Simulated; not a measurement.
# ZrSn₂: a superstructure and its bands

ZrSn₂ in the orthorhombic space group Fddd, with a = 5.705 Å, b = 9.662 Å and c = 9.942 Å. Its primitive cell is three times as large as that of a simpler lattice with two atoms a cell, if the elements that take turns on its sites are counted as one. Left: every level that holds over 1.5 % of a small-cell state at that k, drawn alike. Right: the same levels with an area in proportion to that share. Calculated with the LDA functional (a plane-wave cutoff of 420 eV and 8 × 8 × 8 k-points). Zero is the Fermi level. Labels are those of the small cell's zone, taken as ideal.

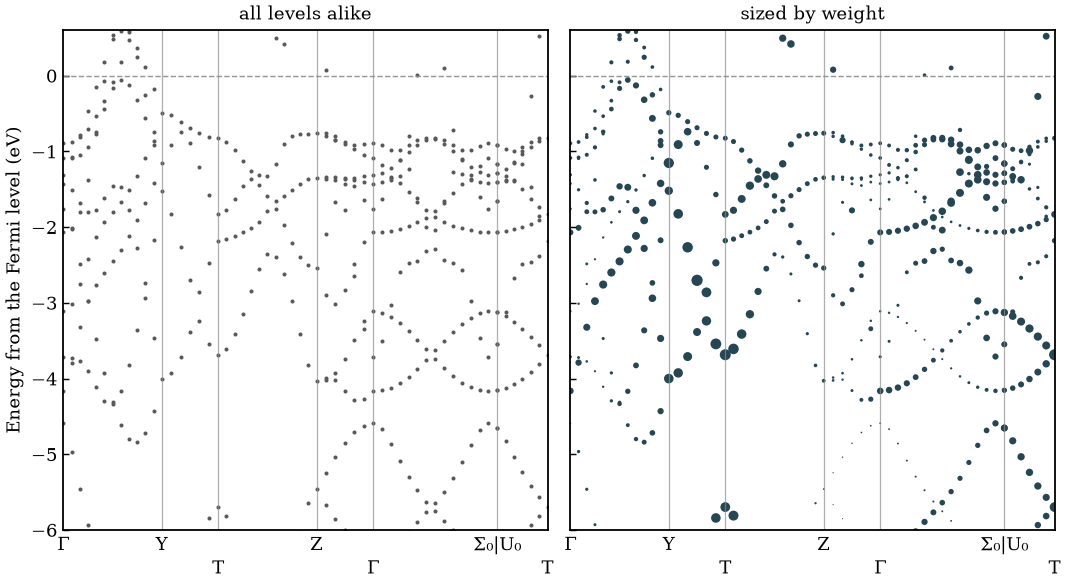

Between −5.0 eV and the Fermi level, 15 % of the weight lies in levels that hold at least 0.8 of a state (levels at one energy counted together), and 53 % in levels under half. Levels that share a state thus hold most of the filled weight in this range. Deeper bands aren't counted, and may be mixed less or more.

**Why are some of the bands faint?** The true cell is three times as large, so three wave vectors of the small cell fold onto one, and the order mixes their states. A state's shares over them add up to one. A state that is faint here has its weight at the others.

At this cell the functional itself gives a pressure of −5 GPa. Spin–orbit coupling is left out; with Sn it would split and shift some states. The run says nothing on whether this crystal structure is the stable one.

The run (SCF, states at listed k-points, bands and DOS, LDA, ZrSn2, 6 atoms, k-mesh 8×8×8, cutoff 420 eV, dense mesh 12×12×12) took 27 s on 4 threads of Intel Xeon Platinum 8375C at 2.90GHz (Ice Lake), shared host.
